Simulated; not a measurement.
Single-point calculation, with input and output: MoTe2

The run: single-point calculation of MoTe2 (P-3m1, 6 atoms in the cell). Method and program: DFT, PBE, plane waves, PAW, Ueff = 6 eV on Mo d, no spin polarisation.

The structure was made by a generator, so it may or may not be a known phase. Figures and captions count atoms from 1; the log counts them from 0 in places.

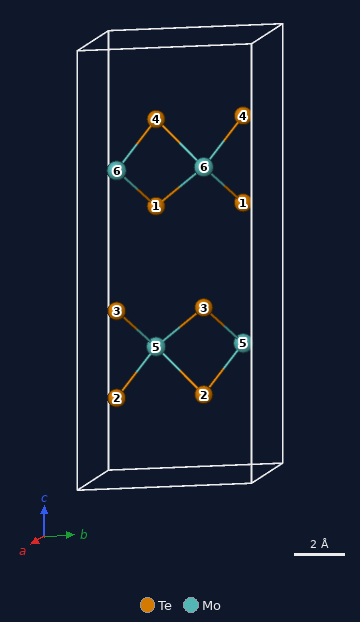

**Figure 1.** The structure as given in the input (ball-and-stick view of the 1 × 2 repeat of the cell, with the vacuum cut short, seen slightly off an axis; atoms are numbered from 1 in the order of the input). An atom can appear more than once, as a periodic image. Near neighbours in the periodic cell (some may lie outside the picture): Te has 3 Mo at 2.74 Å; Mo has 6 Te at 2.74 Å.

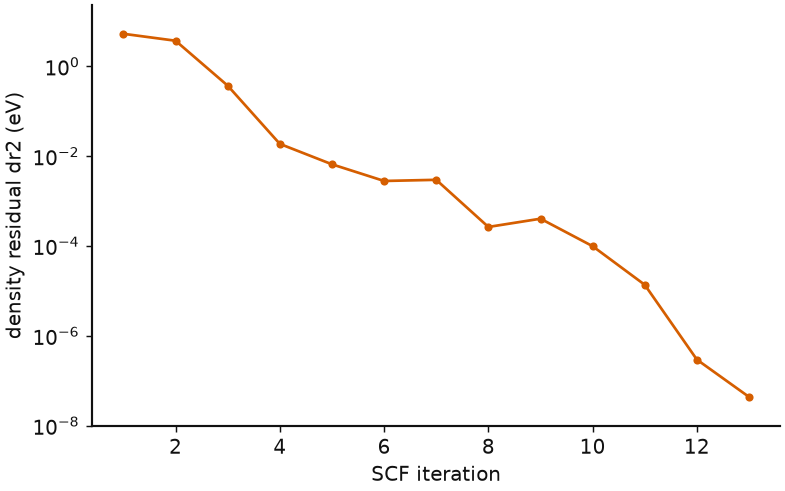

**Figure 2.** Convergence of the self-consistent field: density residual dr2 against the SCF iteration. The residual falls almost steadily, with no more than small rises.

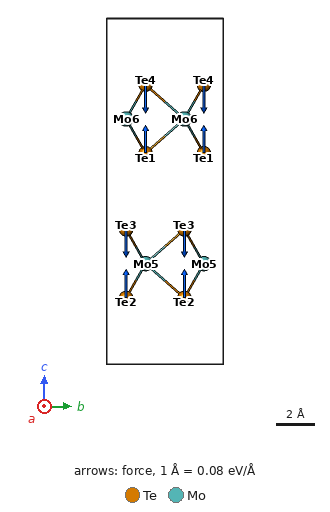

**Figure 3.** Forces on the atoms as blue arrows (ball-and-stick view of the 1 × 2 repeat of the cell, with the vacuum cut short, along the a axis; atoms are numbered from 1 in the order of the input). The largest act on all 4 Te atoms (0.12 eV/Å). The geometry is not a stationary point of this energy.

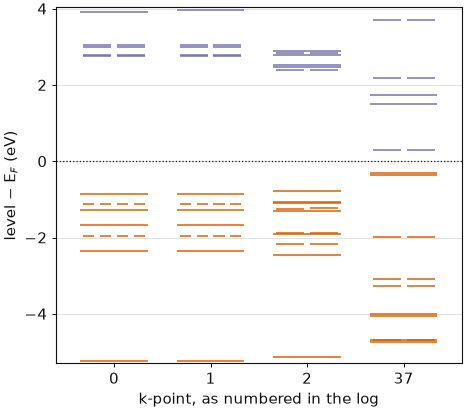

**Figure 4.** Kohn–Sham levels near the Fermi level (dotted) at the few k-points that the log prints; levels within 0.02 eV of each other stand side by side. Among these points the highest filled and lowest empty levels are 0.61 eV apart, which is the gap on the mesh.

The input that produced these results follows, with the program's output.

Input file
```yaml
crystal:
  lattice:
    - [3.5558501074, 0.0, 0.0]
    - [-1.7779250537, 3.0794565251, 0.0]
    - [0.0, 0.0, 24.8667880911]
  atoms:
    - { symbol: Te, position: [0.3333333333, 0.6666666667, 0.0809623587] }
    - { symbol: Te, position: [0.6666666667, 0.3333333333, 0.7736361099] }
    - { symbol: Te, position: [0.6666666667, 0.3333333333, 0.9190376413] }
    - { symbol: Te, position: [0.3333333333, 0.6666666667, 0.2263638901] }
    - { symbol: Mo, position: [0.3333333333, 0.6666666667, 0.8463114894] }
    - { symbol: Mo, position: [0.6666666667, 0.3333333333, 0.1536885106] }
basis:
  ecutwfc: 420
  xc_grid: 1
kpoints:
  mp_grid: { grid: [12, 12, 2] }
hamiltonian:
  xc: pbe
  hubbard: { sites: [{ species: Mo, l: d, u_eff: 6.0 }], double_counting: fll }
scf:
  occupations: { method: gaussian, width: 0.02 }
output:
  forces: true
  eigenvalues: true
  stress: true
```

Launched with:
```bash
dft run input.yaml --threads 1 --pin off --max-ram 2560MiB --backend cpu --events-out ev --progress --plain --runs-dir out
```

The program's output
```
Te: projections on atomic orbitals take those of the free atom [Kr] 4d10 5s2 5p4, of charge +0.00 (hamiltonian.pseudopotentials.projection_atoms); the dataset's partial waves leave at most 7.8e-6 of an orbital's norm unspanned inside its sphere
Mo: projections on atomic orbitals take those of the free atom [Ar 3d10] 4s2 4p6 4d5 5s1, of charge +0.00 (hamiltonian.pseudopotentials.projection_atoms); the dataset's partial waves leave at most 6.0e-6 of an orbital's norm unspanned inside its sphere
Engine: dft, aarch64-unknown-linux-gnu
Pseudopotentials: kind: paw
Pseudopotential: Te, paw, valence charge 16, recommended cutoff 420 eV (normal), Te.paw
Pseudopotential: Mo, paw, valence charge 14, recommended cutoff 420 eV (normal), Mo.paw
Functional definition: PBE
  parameter kappa = 0.804
  parameter beta = 0.06672455060314922
  exchange = pbe_x(kappa = kappa, mu = beta*pi^2/3)
  correlation = pbe_c(beta = beta)
Crystal: 6 atoms, lattice volume = 272.293 Å³
Basis set: ecut = 420 eV, 5249 PW (Γ)
Bands: 56, of which v1, the nominal top of the filled ones, is band 46 counted from 1 (45 counted from 0)
Symmetry: 12 space group operations
Space group: P-3m1 (ITA 164), of the structure as read, at distance tolerance 6.5e-5 Å
k-points: 38 of 288
Non-local potential: Te, projectors of the file, l = 0: 2, l = 1: 2, l = 2: 2, l = 3: 2
Non-local potential: Mo, projectors of the file, l = 0: 3, l = 1: 2, l = 2: 2, l = 3: 1
PAW form: soft (Blöchl's): semilocal exchange-correlation on the pseudo side does not see the compensation charge
PAW one-centre angular grid: Te, 590 points (default); XC on 64 Gauss nodes
PAW one-centre angular grid: Mo, 590 points (default); XC on 64 Gauss nodes
Initial density: superposition of atomic densities (neutral atoms: chi_scale 0, normalization atom)
Initial wavefunctions: pseudopotential atomic-orbital guess
Functional: x = pbe(κ = 0.804, μ = 0.2195149727645171), c = pbe(β = 0.06672455060314922)
SCF iter   1: F=—  HF=-37819.812327 eV  |F-HF|=—  |Δ(HF+E_count)|=         —  Δρ=3.76e-2  dr2=5.31e0  ethr=3.10e-3  ⟨swp⟩=10.5  Hψ=9315  notcnv=0
preconditioner: auto → Resta (q_TF=auto, 2.277 Å⁻¹)  ε∞=4.2  [insulator: Δε(μ)=1.085 eV  Ē_g=7.567 eV  σ=0.020 eV  W_gap=1.00  n_scr=60 (ndim 8)  ℏωp=13.5 eV  f_vac=0.407  D(μ)=0.00/eV (n_scr^D=0)  ε∞_Penn≈4.2  vacuum switching on, ρ_ref=4.2e-3 e/Å³]
SCF iter   2: F=—  HF=-37818.974993 eV  |F-HF|=—  |Δ(HF+E_count)|=   8.37e-1  Δρ=1.82e-2  dr2=3.72e0  ethr=3.10e-3  ⟨swp⟩=3.0  Hψ=3908  notcnv=0  defer=112
SCF iter   3: F=—  HF=-37818.695287 eV  |F-HF|=—  |Δ(HF+E_count)|=   2.80e-1  Δρ=1.01e-2  dr2=3.72e-1  ethr=3.10e-3  ⟨swp⟩=2.7  Hψ=2748  notcnv=0  defer=112
SCF iter   4: F=—  HF=-37818.643616 eV  |F-HF|=—  |Δ(HF+E_count)|=   5.17e-2  Δρ=2.07e-3  dr2=1.88e-2  ethr=4.04e-4  ⟨swp⟩=2.7  Hψ=3262  notcnv=0  defer=112
SCF iter   5: F=—  HF=-37818.646421 eV  |F-HF|=—  |Δ(HF+E_count)|=   2.80e-3  Δρ=1.15e-3  dr2=6.60e-3  ethr=2.04e-5  ⟨swp⟩=2.7  Hψ=3017  notcnv=0  defer=112
SCF iter   6: F=—  HF=-37818.648161 eV  |F-HF|=—  |Δ(HF+E_count)|=   1.74e-3  Δρ=4.88e-4  dr2=2.81e-3  ethr=7.17e-6  ⟨swp⟩=2.0  Hψ=2851  notcnv=0  defer=112
SCF iter   7: F=—  HF=-37818.649021 eV  |F-HF|=—  |Δ(HF+E_count)|=   8.59e-4  Δρ=4.22e-4  dr2=2.98e-3  ethr=3.05e-6  ⟨swp⟩=2.0  Hψ=2742  notcnv=0  defer=112
SCF iter   8: F=—  HF=-37818.649632 eV  |F-HF|=—  |Δ(HF+E_count)|=   6.11e-4  Δρ=2.95e-4  dr2=2.66e-4  ethr=3.05e-6  ⟨swp⟩=2.0  Hψ=2794  notcnv=0  defer=112
SCF iter   9: F=—  HF=-37818.650432 eV  |F-HF|=—  |Δ(HF+E_count)|=   8.00e-4  Δρ=2.66e-4  dr2=4.06e-4  ethr=2.89e-7  ⟨swp⟩=2.7  Hψ=3929  notcnv=0  defer=112
SCF iter  10: F=—  HF=-37818.650584 eV  |F-HF|=—  |Δ(HF+E_count)|=   1.52e-4  Δρ=1.51e-4  dr2=9.92e-5  ethr=2.89e-7  ⟨swp⟩=2.0  Hψ=3786  notcnv=0  defer=112
SCF iter  11: F=—  HF=-37818.650660 eV  |F-HF|=—  |Δ(HF+E_count)|=   7.59e-5  Δρ=4.69e-5  dr2=1.37e-5  ethr=1.08e-7  ⟨swp⟩=2.1  Hψ=3855  notcnv=0  defer=112
SCF iter  12: F=—  HF=-37818.650664 eV  |F-HF|=—  |Δ(HF+E_count)|=   4.18e-6  Δρ=7.74e-6  dr2=2.96e-7  ethr=1.49e-8  ⟨swp⟩=2.8  Hψ=3892  notcnv=0  defer=112
SCF iter  13: F=-37818.650664 eV  HF=-37818.650664 eV  |F-HF|=1.94e-8  |Δ(HF+E_count)|=   1.41e-7  Δρ=3.20e-6  dr2=4.37e-8  ethr=1.09e-10  ⟨swp⟩=14.7  Hψ=9532  notcnv=0
SCF 1 converged in 13 iterations: F = -37818.650664 eV  dr2 = 4.37e-8
  greatest PAW one-centre occupation: 0.998 electrons in one spin orbital (limit 2), on the Mo atom at site 5 (counted from 0), in its partial waves of l = 0
SCF converged after 13 iterations
Free energy (F): -37818.650664 eV
Harris-Foulkes:  -37818.650664 eV  (|F-HF|=1.94e-8)
Internal energy: -37818.650664 eV  (E = F + TS)
E sigma→0 (E₀):  -37818.650664 eV
Fermi energy:    4.858211 eV
--- Per-component energies (eV) ---
  E_band       = -1849.643994
  E_kinetic    = 1606.625297
  E_local      = -60830.988253  (includes V_loc(G=0)·N_el)
  E_nonlocal   = -952.208727
  E_hartree    = 30508.020393
  E_xc         = -864.046367
  E_vxc        = -874.530698  (∫ρ·V_xc dr)
  E_hubbard    = 14.698078  (on-site DFT+U / exact-exchange correction)
  E_vhub       = -3.741836  (the Hubbard potential's part of the band-sum identity)
  E_paw        = -25054.187255  (= ΣΔE_a)
  E_vpaw       = -1810.853955  (= ΣTr[D̂ρ^β])
  E_aug_tail   = -0.000660  (compensation charges beyond the density's cutoff)
  E_ewald      = 17753.436830
  E_smearing   = -0.000000  (= −TS)
  E_closure    = 0.000000  (closes the sum)
  Σ components = -37818.650664   (vs F -37818.650664, Δ=0.00e0)
--- Forces (eV/Å), atoms counted from 1 ---
  atom   1  Te    -0.00000000    -0.00000000     0.12068053
  atom   2  Te    -0.00000000     0.00000000     0.12357490
  atom   3  Te     0.00000000     0.00000000    -0.12068053
  atom   4  Te     0.00000000    -0.00000000    -0.12357490
  atom   5  Mo     0.00000000    -0.00000000    -0.00017474
  atom   6  Mo     0.00000000     0.00000000     0.00017474
  max |Σ_I F_I| component: 1.39e-17 eV/Å
--- Stress (GPa, compression-positive) ---
       -0.068728       0.000000       0.000000
        0.000000      -0.068728      -0.000000
        0.000000      -0.000000      -0.528886
  P = ⅓ Tr σ = -0.2221 GPa (-2.221 kbar)
--- Band table (eV; the first three rows and the last of 38) ---
  k-point 0: bands = ["-55.8498", "-55.8497", "-31.9507", "-31.9507", "-31.9507", "-31.9507", "-31.9416", "-31.9416", "-31.9416", "-31.9416", "-31.8792", "-31.8792", "-31.8791", "-31.8791", "-31.8679", "-31.8679", "-31.8678", "-31.8678", "-31.8549", "-31.8546", "-31.8436", "-31.8435", "-29.9351", "-29.9351", "-29.9351", "-29.9351", "-29.8967", "-29.8967", "-7.9620", "-7.9118", "-7.0529", "-6.9733", "-0.6554", "-0.3873", "2.4933", "2.8983", "2.8983", "2.9003", "2.9003", "3.1910", "3.5850", "3.7445", "3.7445", "3.7493", "3.7493", "3.9921", "7.6179", "7.6179", "7.6385", "7.6385", "7.8645", "7.8645", "7.9020", "7.9020", "8.7700", "9.0182"]
  k-point 1: bands = ["-55.8498", "-55.8497", "-31.9507", "-31.9507", "-31.9507", "-31.9507", "-31.9416", "-31.9416", "-31.9416", "-31.9416", "-31.8792", "-31.8792", "-31.8791", "-31.8791", "-31.8679", "-31.8679", "-31.8678", "-31.8678", "-31.8549", "-31.8546", "-31.8436", "-31.8435", "-29.9351", "-29.9351", "-29.9351", "-29.9351", "-29.8967", "-29.8967", "-7.9620", "-7.9118", "-7.0529", "-6.9733", "-0.6554", "-0.3873", "2.4933", "2.8983", "2.8983", "2.9003", "2.9003", "3.1910", "3.5850", "3.7445", "3.7445", "3.7493", "3.7493", "3.9921", "7.6179", "7.6179", "7.6385", "7.6385", "7.8645", "7.8645", "7.9020", "7.9020", "8.8165", "8.9413"]
  k-point 2: bands = ["-55.8491", "-55.8491", "-31.9503", "-31.9502", "-31.9493", "-31.9493", "-31.9423", "-31.9423", "-31.9404", "-31.9404", "-31.8797", "-31.8796", "-31.8795", "-31.8794", "-31.8693", "-31.8693", "-31.8680", "-31.8680", "-31.8543", "-31.8541", "-31.8429", "-31.8428", "-29.9437", "-29.9437", "-29.9368", "-29.9367", "-29.8929", "-29.8929", "-7.8691", "-7.8191", "-6.9887", "-6.9107", "-0.5475", "-0.2803", "2.3895", "2.6890", "2.6928", "2.9402", "2.9763", "2.9793", "3.5462", "3.6164", "3.6223", "3.7615", "3.8029", "4.0826", "7.2474", "7.2559", "7.3355", "7.3780", "7.6477", "7.6963", "7.7081", "7.7378", "8.9228", "9.1628"]
  k-point 37: bands = ["-55.8399", "-55.8399", "-31.9487", "-31.9487", "-31.9348", "-31.9347", "-31.9314", "-31.9314", "-31.9301", "-31.9301", "-31.8958", "-31.8957", "-31.8862", "-31.8862", "-31.8735", "-31.8734", "-31.8730", "-31.8730", "-31.8470", "-31.8470", "-31.8327", "-31.8327", "-30.0377", "-30.0377", "-30.0009", "-30.0009", "-29.8337", "-29.8337", "-5.7380", "-5.7380", "-5.5206", "-5.5206", "0.1204", "0.1607", "0.1809", "0.1809", "0.8070", "0.8624", "1.5885", "1.5885", "1.7604", "1.7604", "2.8712", "2.8712", "4.5063", "4.5554", "5.1615", "5.1615", "6.3639", "6.6086", "7.0514", "7.0514", "8.5761", "8.5761", "9.4378", "9.8382"]
Occupation matrices written to [file]
```

Key numbers

- outcome: converged
- space group (tolerance 0.01 Å): P-3m1 (164)
- electrons treated: 92
- free energy: −37818.6507 eV
- Fermi energy: 4.858 eV
- gap on the k-point mesh: 0.61 eV
- pressure: −0.22 GPa
- largest force (length of the vector): 0.124 eV/Å
- hardware: 1 thread of Arm Neoverse V2, 24 GiB of memory available, shared host
- wall time: 40 s
- peak memory: 1 GiB

Notes

Settings chosen away from the usual ones: basis.xc_grid set to 1; hamiltonian.hubbard set to {"sites": [{"species": "Mo", "l": "d", "u_eff": 6.0}], "double_counting": "fll"}.
